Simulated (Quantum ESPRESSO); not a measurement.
# CuF2: parallel and opposed starts, part 2 of 3

A self-consistent run ends on one state, which hangs on the start. Several orders of CuF2 are started in Quantum ESPRESSO and their energies compared.

Quantum ESPRESSO 7.5; PBE with U = 6 eV on Cu d (ortho-atomic projectors); plane waves with GBRV 1.5 PBE potentials, no spin-orbit coupling.

So far, largest spin moment in the atom's sphere (μB): step 2 (run 1 (ferro ++)) 0.826.

## 3. Run 2 (antiferro q=(0,1/2,1/2) +−+−)

This order needs a doubled cell of 12 atoms. The wavevector q is in fractions of the reciprocal vectors of the crystal's primitive cell, as the cells of these inputs are built from it; moments change sign between cells as cos(2π q·R).

pw.in reads:

```
&CONTROL
  calculation = 'scf'
  prefix = 'pwscf'
  outdir = './tmp'
  pseudo_dir = './pseudo'
  disk_io = 'nowf'
/
&SYSTEM
  ibrav = 0
  celldm(1) = 8
  nat = 12
  ntyp = 3
  ecutwfc = 40
  ecutrho = 280
  nbnd = 83
  occupations = 'smearing'
  smearing = 'fd'
  degauss = 0.00146997
  nspin = 2
  starting_magnetization(1) = 0.0526
  starting_magnetization(2) = -0.0526
  starting_magnetization(3) = 0
/
&ELECTRONS
  conv_thr = 2.4d-08
  electron_maxstep = 150
  mixing_beta = 0.3
/
ATOMIC_SPECIES
Cu1    63.5460 cu_pbe_v1.2.uspp.F.UPF
Cu2    63.5460 cu_pbe_v1.2.uspp.F.UPF
F      18.9984 f_pbe_v1.4.uspp.F.UPF
CELL_PARAMETERS alat
   0.7842363417197    0.0000000000000    0.0000000000000
   0.0000000000000    2.1448391514502    0.0000000000000
  -0.6583022279400    1.0724195757251    1.0768918614287
ATOMIC_POSITIONS crystal
Cu1     0.0000000000    0.0000000000    0.0000000000
Cu2     0.0000000000    0.5000000000    0.0000000000
Cu1     0.0000000000    0.0000000000    0.5000000000
Cu2     0.0000000000    0.5000000000    0.5000000000
F       0.2560000000    0.0000000000    0.3000000000
F       0.2560000000    0.5000000000    0.3000000000
F       0.7440000000    0.3000000000    0.2000000000
F       0.7440000000    0.8000000000    0.2000000000
F       0.7440000000    0.0000000000    0.7000000000
F       0.7440000000    0.5000000000    0.7000000000
F       0.2560000000    0.7000000000    0.8000000000
F       0.2560000000    0.2000000000    0.8000000000
K_POINTS automatic
8 3 6 0 0 0
HUBBARD {ortho-atomic}
U Cu1-3d 6.0000
U Cu2-3d 6.0000
```

Launch:

```bash
$ OMP_NUM_THREADS=1 mpirun -n 4 pw.x -nk 4 -in pw.in > pw.out
```

The log of the run:

```text
[banner, memory and clock lines left out]
Program PWSCF v.7.5 starts

     Message from routine setup:
     using ibrav=0 with symmetry is DISCOURAGED, use correct ibrav instead

     bravais-lattice index     =            0
     lattice parameter (alat)  =       8.0000  a.u.
     unit-cell volume          =     927.4356 (a.u.)^3
     number of atoms/cell      =           12
     number of atomic types    =            3
     number of electrons       =       132.00
     number of Kohn-Sham states=           83
     kinetic-energy cutoff     =      40.0000  Ry
     charge density cutoff     =     280.0000  Ry
     scf convergence threshold =      2.4E-08
     mixing beta               =       0.3000
     number of iterations used =            8  plain     mixing
     Exchange-correlation=  SLA  PW   PBX  PBC
                           (   1   4   3   4   0   0   0)
     Hubbard projectors: ortho-atomic
     Hubbard parameters of DFT+U (Dudarev formulation) in eV:
     U(Cu1-3d) =  6.0000
     U(Cu2-3d) =  6.0000

     Internal variables: lda_plus_u =T, lda_plus_u_kind = 0

     Internal variables: orbital_resolved =F, hub_pot_fix =F, apply_U = F

     celldm(1)=   8.000000  celldm(2)=   0.000000  celldm(3)=   0.000000
     celldm(4)=   0.000000  celldm(5)=   0.000000  celldm(6)=   0.000000

     crystal axes: (cart. coord. in units of alat)
               a(1) = (   0.784236   0.000000   0.000000 )
               a(2) = (   0.000000   2.144839   0.000000 )
               a(3) = (  -0.658302   1.072420   1.076892 )

     reciprocal axes: (cart. coord. in units 2 pi/alat)
               b(1) = (  1.275126 -0.000000  0.779482 )
               b(2) = (  0.000000  0.466235 -0.464299 )
               b(3) = (  0.000000  0.000000  0.928598 )

     PseudoPot. # 1 for Cu read from file:
     cu_pbe_v1.2.uspp.F.UPF
     Pseudo is Ultrasoft + core correction, Zval = 19.0

     PseudoPot. # 2 for Cu read from file:
     cu_pbe_v1.2.uspp.F.UPF
     Pseudo is Ultrasoft + core correction, Zval = 19.0

     PseudoPot. # 3 for F  read from file:
     f_pbe_v1.4.uspp.F.UPF
     Pseudo is Ultrasoft, Zval =  7.0

     atomic species   valence    mass     pseudopotential
     Cu1              19.00    63.54600     Cu( 1.00)
     Cu2              19.00    63.54600     Cu( 1.00)
     F                 7.00    18.99840     F ( 1.00)

     Starting magnetic structure
     atomic species   magnetization
     Cu1             0.053
     Cu2            -0.053
     F               0.000

      2 Sym. Ops., with inversion, found

   Cartesian axes

     site n.     atom                  positions (alat units)
         1        Cu1    tau(   1) = (   0.0000000   0.0000000   0.0000000  )
         2        Cu2    tau(   2) = (   0.0000000   1.0724196   0.0000000  )
         3        Cu1    tau(   3) = (  -0.3291511   0.5362098   0.5384459  )
         4        Cu2    tau(   4) = (  -0.3291511   1.6086294   0.5384459  )
         5        F      tau(   5) = (   0.0032738   0.3217259   0.3230676  )
         6        F      tau(   6) = (   0.0032738   1.3941454   0.3230676  )
         7        F      tau(   7) = (   0.4518114   0.8579357   0.2153784  )
         8        F      tau(   8) = (   0.4518114   1.9303552   0.2153784  )
         9        F      tau(   9) = (   0.1226603   0.7506937   0.7538243  )
        10        F      tau(  10) = (   0.1226603   1.8231133   0.7538243  )
        11        F      tau(  11) = (  -0.3258773   2.3593231   0.8615135  )
        12        F      tau(  12) = (  -0.3258773   1.2869035   0.8615135  )

     number of k points=    74  Fermi-Dirac smearing, width (Ry)=  0.0015
                       cart. coord. in units 2pi/alat
        k(    1) = (   0.0000000   0.0000000   0.0000000), wk =   0.0069444
        k(    2) = (   0.0000000   0.0000000   0.1547664), wk =   0.0138889
        k(    3) = (   0.0000000   0.0000000   0.3095328), wk =   0.0138889
        k(    4) = (   0.0000000   0.0000000  -0.4642992), wk =   0.0069444
        k(    5) = (   0.0000000   0.1554118  -0.1547664), wk =   0.0138889
        [... 69 further k-points ...]

     Dense  grid:    73455 G-vectors     FFT dimensions: (  36,  96,  72)

     Smooth grid:    31761 G-vectors     FFT dimensions: (  25,  72,  54)

     Generating pointlists ...
     new r_m :   0.1858 (alat units)  1.4865 (a.u.) for type    1
     new r_m :   0.1858 (alat units)  1.4865 (a.u.) for type    2
     new r_m :   0.1858 (alat units)  1.4865 (a.u.) for type    3

     Initial potential from superposition of free atoms

     starting charge     128.0000, renormalised to     132.0000

     STARTING HUBBARD OCCUPATIONS:

     =================== HUBBARD OCCUPATIONS ===================
     ------------------------ ATOM    1 ------------------------
     Tr[ns(  1)] (up, down, total) =   5.00000  3.00000  8.00000
     Atomic magnetic moment for atom   1 =   2.00000
     [... lines left out ...]
     ------------------------ ATOM    2 ------------------------
     Tr[ns(  2)] (up, down, total) =   3.00000  5.00000  8.00000
     Atomic magnetic moment for atom   2 =  -2.00000
     [... lines left out ...]
     ------------------------ ATOM    3 ------------------------
     Tr[ns(  3)] (up, down, total) =   5.00000  3.00000  8.00000
     Atomic magnetic moment for atom   3 =   2.00000
     [... lines left out ...]
     ------------------------ ATOM    4 ------------------------
     Tr[ns(  4)] (up, down, total) =   3.00000  5.00000  8.00000
     Atomic magnetic moment for atom   4 =  -2.00000
     [... lines left out ...]
     Number of occupied Hubbard levels =   32.0000

     Atomic wfc used for Hubbard projectors are orthogonalized

     Starting wfcs are   84 randomized atomic wfcs

     Self-consistent Calculation

     iteration #  1     ecut=    40.00 Ry     beta= 0.30
     Davidson diagonalization with overlap
     ethr =  1.00E-02,  avg # of iterations =  5.3

     =================== HUBBARD OCCUPATIONS ===================
     ------------------------ ATOM    1 ------------------------
     Tr[ns(  1)] (up, down, total) =   4.93166  4.12897  9.06063
     Atomic magnetic moment for atom   1 =   0.80269
     [... lines left out ...]
     ------------------------ ATOM    2 ------------------------
     Tr[ns(  2)] (up, down, total) =   4.12886  4.93168  9.06054
     Atomic magnetic moment for atom   2 =  -0.80282
     [... lines left out ...]
     ------------------------ ATOM    3 ------------------------
     Tr[ns(  3)] (up, down, total) =   4.93310  4.08250  9.01559
     Atomic magnetic moment for atom   3 =   0.85060
     [... lines left out ...]
     ------------------------ ATOM    4 ------------------------
     Tr[ns(  4)] (up, down, total) =   4.08240  4.93311  9.01551
     Atomic magnetic moment for atom   4 =  -0.85071
     [... lines left out ...]
     Number of occupied Hubbard levels =   36.1523

     Threshold (ethr) on eigenvalues was too large:
     Diagonalizing with lowered threshold

     Davidson diagonalization with overlap
     ethr =  7.50E-04,  avg # of iterations =  2.4

     total energy              =   -2003.53236230 Ry
     estimated scf accuracy    <       1.30871423 Ry

     total magnetization       =    -0.00 Bohr mag/cell
     absolute magnetization    =     4.09 Bohr mag/cell

     iteration #  2     ecut=    40.00 Ry     beta= 0.30
     Davidson diagonalization with overlap
     ethr =  9.91E-04,  avg # of iterations =  2.1

     total energy              =   -2003.83657579 Ry
     estimated scf accuracy    <       0.13676973 Ry

     total magnetization       =     0.00 Bohr mag/cell
     absolute magnetization    =     3.92 Bohr mag/cell

     [... further iterations left out ...]

     iteration # 16     ecut=    40.00 Ry     beta= 0.30
     Davidson diagonalization with overlap
     ethr =  4.64E-11,  avg # of iterations =  3.0

     total energy              =   -2003.85761549 Ry
     estimated scf accuracy    <       0.00000010 Ry

     total magnetization       =    -0.00 Bohr mag/cell
     absolute magnetization    =     4.04 Bohr mag/cell

     iteration # 17     ecut=    40.00 Ry     beta= 0.30
     Davidson diagonalization with overlap
     ethr =  4.64E-11,  avg # of iterations =  2.6

     Magnetic moment per site  (integrated on atomic sphere of radius R)
     atom   1 (R=0.186)  charge= 16.2561  magn=  0.8163
     atom   2 (R=0.186)  charge= 16.2561  magn= -0.8163
     atom   3 (R=0.186)  charge= 16.2559  magn=  0.8181
     atom   4 (R=0.186)  charge= 16.2559  magn= -0.8181
     atom   5 (R=0.186)  charge=  6.3422  magn=  0.0747
     atom   6 (R=0.186)  charge=  6.3422  magn= -0.0747
     atom   7 (R=0.186)  charge=  6.3422  magn=  0.0004
     atom   8 (R=0.186)  charge=  6.3422  magn= -0.0004
     atom   9 (R=0.186)  charge=  6.3422  magn=  0.0747
     atom  10 (R=0.186)  charge=  6.3422  magn= -0.0747
     atom  11 (R=0.186)  charge=  6.3422  magn=  0.0004
     atom  12 (R=0.186)  charge=  6.3422  magn= -0.0004

     End of self-consistent calculation

     =================== HUBBARD OCCUPATIONS ===================
     ------------------------ ATOM    1 ------------------------
     Tr[ns(  1)] (up, down, total) =   4.96731  4.14485  9.11216
     Atomic magnetic moment for atom   1 =   0.82246
     [... lines left out ...]
     ------------------------ ATOM    2 ------------------------
     Tr[ns(  2)] (up, down, total) =   4.14485  4.96731  9.11216
     Atomic magnetic moment for atom   2 =  -0.82246
     [... lines left out ...]
     ------------------------ ATOM    3 ------------------------
     Tr[ns(  3)] (up, down, total) =   4.96785  4.14383  9.11168
     Atomic magnetic moment for atom   3 =   0.82402
     [... lines left out ...]
     ------------------------ ATOM    4 ------------------------
     Tr[ns(  4)] (up, down, total) =   4.14383  4.96785  9.11168
     Atomic magnetic moment for atom   4 =  -0.82401
     [... lines left out ...]
     Number of occupied Hubbard levels =   36.4477

     Number of k-points >= 100: set verbosity='high' to print the bands.

     the Fermi energy is     5.4318 ev

!    total energy              =   -2003.85761557 Ry
     estimated scf accuracy    <       0.00000002 Ry
     smearing contrib. (-TS)   =       0.00000000 Ry
     internal energy E=F+TS    =   -2003.85761557 Ry

     The total energy is F=E-TS. E is the sum of the following terms:
     one-electron contribution =   -1583.16816671 Ry
     hartree contribution      =     852.46371761 Ry
     xc contribution           =    -230.12858942 Ry
     ewald contribution        =   -1043.21676024 Ry
     Hubbard energy            =       0.19218319 Ry

     total magnetization       =     0.00 Bohr mag/cell
     absolute magnetization    =     4.04 Bohr mag/cell

     convergence has been achieved in  17 iterations
```

The job ended after 21 min (4 MPI ranks of Arm Neoverse N1, shared host; peak memory 1.6 GiB).

Spin moment in the atom's sphere by atom:

| atom | spin moment in the atom's sphere (μB) |
| --- | --- |
| Cu1 | 0.816 |
| Cu2 | -0.816 |
| Cu3 | 0.818 |
| Cu4 | -0.818 |
| F5 | 0.075 |
| F6 | -0.075 |
| F7 | 0.000 |
| F8 | 0.000 |
| F9 | 0.075 |
| F10 | -0.075 |
| F11 | 0.000 |
| F12 | 0.000 |

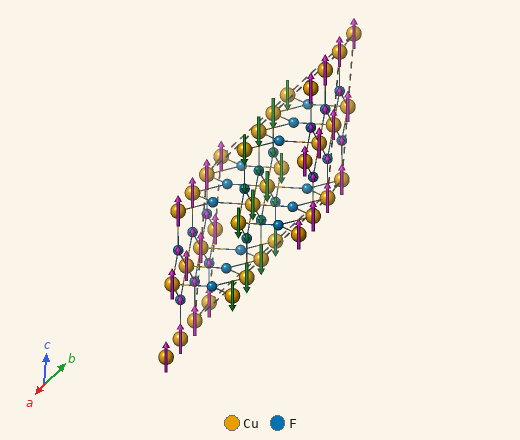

Spin moment in the atom's sphere as arrows, the longest 0.818 μB. Up and down stand for the sign. Arrows give size and sign along the axis of quantisation, drawn up and down the page. Each arrow also spans its atom, so small moments look longer than they are. The two directions have two colours. Bonds to atoms that aren't drawn are left out. 3×1×1 cells are drawn. Some periodic images of atoms are drawn too.

This step gave:

| Item | Value |
| --- | --- |
| smearing term TS | 0 eV |
| magnetization | 0 μB |
| absolute magnetization | 4.041 μB |
| final state | antiferromagnetic |

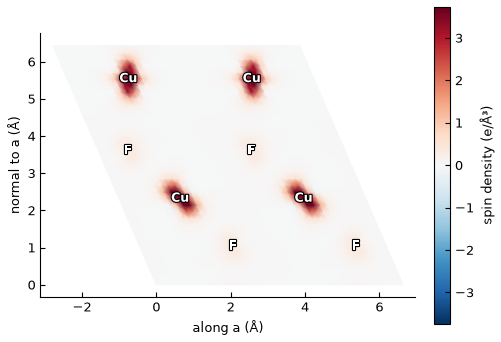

Spin density in the ac plane at fractional y = 0.000, with atoms of Cu and F within 0.2 Å of it. The map starts off the cell's origin, so that atoms lie inside it.

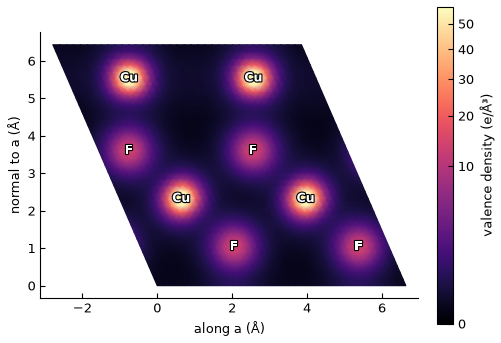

Valence density in the ac plane at fractional y = 0.000, with atoms of Cu and F within 0.2 Å of it. It is the smooth field of the valence electrons, not physical close to the nuclei. The map starts off the cell's origin, so that atoms lie inside it. The colour scale is stretched toward low values.

## 4. Start 3: antiferro q=(0,1/2,0) +−+−

This order needs a doubled cell of 12 atoms.

pw.in reads:

```
&CONTROL
  calculation = 'scf'
  prefix = 'pwscf'
  outdir = './tmp'
  pseudo_dir = './pseudo'
  disk_io = 'nowf'
/
&SYSTEM
  ibrav = 0
  celldm(1) = 8
  nat = 12
  ntyp = 3
  ecutwfc = 40
  ecutrho = 280
  nbnd = 83
  occupations = 'smearing'
  smearing = 'fd'
  degauss = 0.00146997
  nspin = 2
  starting_magnetization(1) = 0.0526
  starting_magnetization(2) = -0.0526
  starting_magnetization(3) = 0
/
&ELECTRONS
  conv_thr = 2.4d-08
  electron_maxstep = 150
  mixing_beta = 0.3
/
ATOMIC_SPECIES
Cu1    63.5460 cu_pbe_v1.2.uspp.F.UPF
Cu2    63.5460 cu_pbe_v1.2.uspp.F.UPF
F      18.9984 f_pbe_v1.4.uspp.F.UPF
CELL_PARAMETERS alat
   0.7842363417197    0.0000000000000    0.0000000000000
   0.0000000000000    2.1448391514502    0.0000000000000
  -0.6583022279400    0.0000000000000    1.0768918614287
ATOMIC_POSITIONS crystal
Cu1     0.0000000000    0.0000000000    0.0000000000
Cu2     0.0000000000    0.5000000000    0.0000000000
Cu1     0.0000000000    0.2500000000    0.5000000000
Cu2     0.0000000000    0.7500000000    0.5000000000
F       0.2560000000    0.1500000000    0.3000000000
F       0.2560000000    0.6500000000    0.3000000000
F       0.7440000000    0.4000000000    0.2000000000
F       0.7440000000    0.9000000000    0.2000000000
F       0.7440000000    0.3500000000    0.7000000000
F       0.7440000000    0.8500000000    0.7000000000
F       0.2560000000    0.1000000000    0.8000000000
F       0.2560000000    0.6000000000    0.8000000000
K_POINTS automatic
8 3 6 0 0 0
HUBBARD {ortho-atomic}
U Cu1-3d 6.0000
U Cu2-3d 6.0000
```

The log of the run:

```text
     [... lines left out ...]
Program PWSCF v.7.5 starts
     [... lines left out ...]
     number of atoms/cell      =           12
     [... lines left out ...]
     number of electrons       =       132.00
     number of Kohn-Sham states=           83
     kinetic-energy cutoff     =      40.0000  Ry
     charge density cutoff     =     280.0000  Ry
     scf convergence threshold =      2.4E-08
     [... lines left out ...]
      2 Sym. Ops. (no inversion) found ( 1 have fractional translation)
     [... lines left out ...]
     number of k points=    52  Fermi-Dirac smearing, width (Ry)=  0.0015
     [... lines left out ...]
     iteration # 16     ecut=    40.00 Ry     beta= 0.30
     [... lines left out ...]
     Magnetic moment per site  (integrated on atomic sphere of radius R)
     atom   1 (R=0.186)  charge= 16.2562  magn=  0.8167
     atom   2 (R=0.186)  charge= 16.2562  magn= -0.8167
     atom   3 (R=0.186)  charge= 16.2562  magn=  0.8167
     atom   4 (R=0.186)  charge= 16.2562  magn= -0.8167
     atom   5 (R=0.186)  charge=  6.3427  magn=  0.0740
     atom   6 (R=0.186)  charge=  6.3427  magn= -0.0740
     atom   7 (R=0.186)  charge=  6.3416  magn= -0.0010
     atom   8 (R=0.186)  charge=  6.3416  magn=  0.0010
     atom   9 (R=0.186)  charge=  6.3416  magn=  0.0010
     atom  10 (R=0.186)  charge=  6.3416  magn= -0.0010
     atom  11 (R=0.186)  charge=  6.3427  magn=  0.0740
     atom  12 (R=0.186)  charge=  6.3427  magn= -0.0740
     [... lines left out ...]
     Tr[ns(  1)] (up, down, total) =   4.96751  4.14474  9.11225
     [... lines left out ...]
     Tr[ns(  2)] (up, down, total) =   4.14474  4.96751  9.11225
     [... lines left out ...]
     Tr[ns(  3)] (up, down, total) =   4.96751  4.14474  9.11225
     [... lines left out ...]
     Tr[ns(  4)] (up, down, total) =   4.14474  4.96751  9.11225
     [... lines left out ...]
     the Fermi energy is     6.2047 ev
!    total energy              =   -2003.85773459 Ry
     estimated scf accuracy    <       0.00000001 Ry
     smearing contrib. (-TS)   =       0.00000000 Ry
     [... lines left out ...]
     total magnetization       =     0.00 Bohr mag/cell
     absolute magnetization    =     4.03 Bohr mag/cell
     convergence has been achieved in  16 iterations
```

Run time: 12 min. Hardware: 4 MPI ranks; peak memory 1.3 GiB; 47 min of CPU time.

Spin moment in the atom's sphere by atom:

| atom | spin moment in the atom's sphere (μB) |
| --- | --- |
| Cu1 | 0.817 |
| Cu2 | -0.817 |
| Cu3 | 0.817 |
| Cu4 | -0.817 |
| F5 | 0.074 |
| F6 | -0.074 |
| F7 | -0.001 |
| F8 | 0.001 |
| F9 | 0.001 |
| F10 | -0.001 |
| F11 | 0.074 |
| F12 | -0.074 |

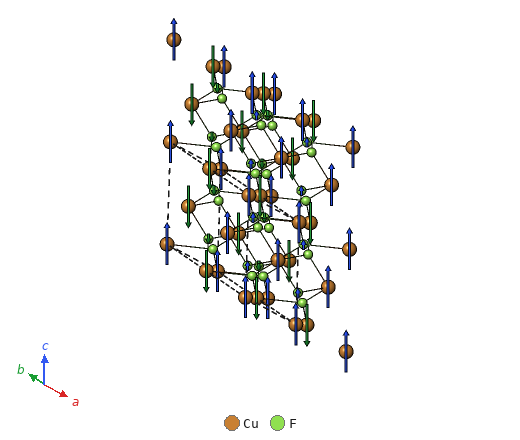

Spin moment in the atom's sphere as arrows, the longest 0.817 μB. Up and down stand for the sign. Arrows give size and sign along the axis of quantisation, drawn up and down the page. Each arrow also spans its atom, so small moments look longer than they are. The two directions have two colours. Bonds to atoms that aren't drawn are left out. 2×1×2 cells are drawn. Some periodic images of atoms are drawn too.

Read from the output:

```yaml
smearing_term_ts: 0 eV
magnetization: 0 μB
absolute_magnetization: 4.033 μB
final_state: antiferromagnetic
```

(Continued in part 3 of 3.)

[Logs and program files are shortened in this print: banners, set-up blocks, solver, clock and traceback lines can be left out without a mark of their own.]

[Logs are printed without paths, hosts, clocks, repeated set-up lines and the standing remarks that a program may print on its own settings, such as how far it seeks lower states.]

[Hosts, paths, dates, database ids (printed as entryN), source tags and the programs' standing remarks are cut or masked in the printed files.]

[Where a cell is said to come from a database of computed structures, the database is the Materials Project.]
